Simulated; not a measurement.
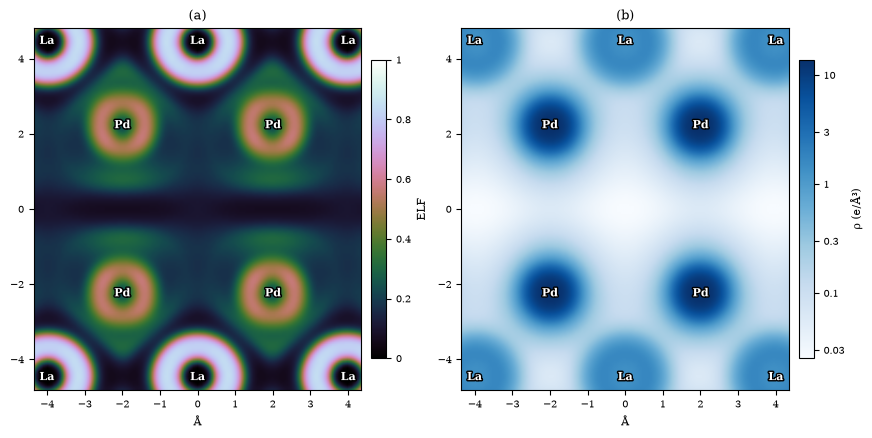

Figure 1: LaPd$_{2}$. (a) electron localisation function; (b) valence charge density (pseudo) on the (100) plane of the conventional cell.

Space group I4/mmm; a structure from a database of computed crystals, not necessarily the ambient phase; computed pressure about −2 GPa in this cell.

All numbers below come from Kohn-Sham DFT of a periodic cell, r2SCAN, spin-orbit coupling, built-in PAW.

In a PAW calculation such maps are meaningful between the atoms, not at the nuclei.

```
La Pd
1.0
     4.00775    0.00000    0.00000
     0.00000    4.00775    0.00000
     0.00000    0.00000    8.94346
La Pd
2 4
Cartesian
  0.0000 0.0000 0.0000
  2.0039 2.0039 4.4717
  2.0039 0.0000 2.2359
  0.0000 2.0039 6.7076
  0.0000 2.0039 2.2359
  2.0039 0.0000 6.7076
```

Question: Describe what can be read from this map.

Answer:
- The section cuts through La and Pd sites.
- La–Pd (3.00 Å): ρ is about 0.23 e/Å³ halfway; the ELF is about 0.15 at the midpoint (no shared electron pair shows on this line).
- Between the atoms the lowest density in this plane is 0.03 e/Å³.
- The features right at La and Pd lie inside the PAW spheres, where the map follows smoothed inner orbitals and isn't to be read closely.

Time and hardware: the r2SCAN band structure with spin-orbit coupling behind this (3 atoms in its input) took 3.2 min of wall time on 2 threads of Arm Neoverse V2, with a peak memory of 1.4 GiB. Command: `dft run input.yaml --threads 2 --pin off --max-ram 5632MiB --backend cpu --events-out ev --progress --plain --runs-dir out`. The host was shared with other jobs. The program was a development build.
